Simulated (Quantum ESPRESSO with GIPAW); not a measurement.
# Parts of the ¹⁷O shielding in RbPO₃

RbPO₃ in the orthorhombic space group Pnma. GIPAW with PBEsol, as programmed for Quantum ESPRESSO, gave the shielding tensors, after the atoms had been relaxed in the given cell. The method adds up four parts: the currents of the core electrons, of the valence electrons as smooth waves, and two corrections for what these waves miss close to the nucleus, one diamagnetic and one paramagnetic.

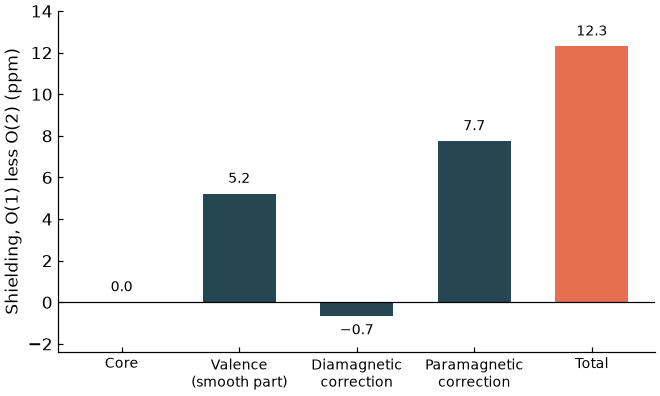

| site | neighbours | core | valence | diamagnetic corr. | paramagnetic corr. | shielding (ppm) |
| --- | --- | --- | --- | --- | --- | --- |
| O(2) | the bridge P–O–P (angle 132°) | 270.5 | 29.2 | 18.1 | −207.7 | 110.2 |
| O(1) | one P and three Rb at 1.50 to 3.01 Å | 270.5 | 34.4 | 17.5 | −200.0 | 122.5 |

O(1) is shielded by 12.3 ppm more than O(2). Most of this, 7.7 ppm, comes from the paramagnetic correction. The core, though it shields strongly, is taken from the free atom and drops out of the difference. The paramagnetic part depends on how easily the field mixes filled with empty states around the atom, which is where neighbours and bonds tell. Whether RbPO₃ takes this structure at room conditions isn't tested here.

Unless a measurement is named, the values are calculated.

Measured cost of this study's runs, whether or not they are used above (PBEsol, RbPO3, 20 atoms, k-mesh 4×3×2, cutoff 55 Ry), all on 4 MPI ranks of Arm Neoverse V2, shared host:

| program | run | wall time |
| --- | --- | --- |
| Quantum ESPRESSO's pw.x | SCF | 3.1 min |
| Quantum ESPRESSO's gipaw.x | NMR shieldings | 17 min |

Each time is that of one step. Some steps read the files of earlier runs, which need not all be listed here.

[This study's Quantum ESPRESSO runs used a patched development version (8.0dev).]
